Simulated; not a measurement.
# MgI₂: zone-centre modes as displacements

MgI₂ (space group P3̄m1, No. 164), with a = 4.140 Å and c = 6.880 Å. The arrows show how the atoms move in one of the vibrations at the zone centre; half a period later all arrows turn round. Modes computed with LDA by linear response (a plane-wave cutoff of 420 eV and 6 × 6 × 4 k-points).

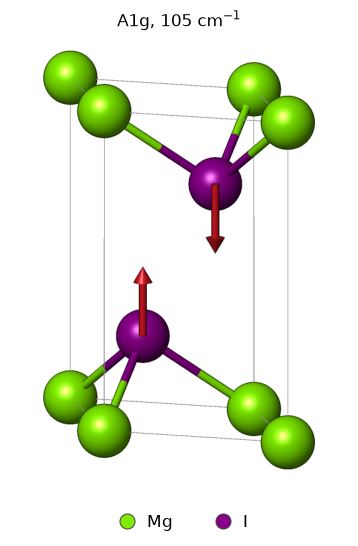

The A1g mode at 105 cm⁻¹: only I atoms move. It absorbs no infrared light.

Run time: 39 s on 2 threads of AMD EPYC 9R45 (Zen 5), shared host (DFPT phonons, LDA, MgI2, 3 atoms, k-mesh 6×6×4, cutoff 420 eV).
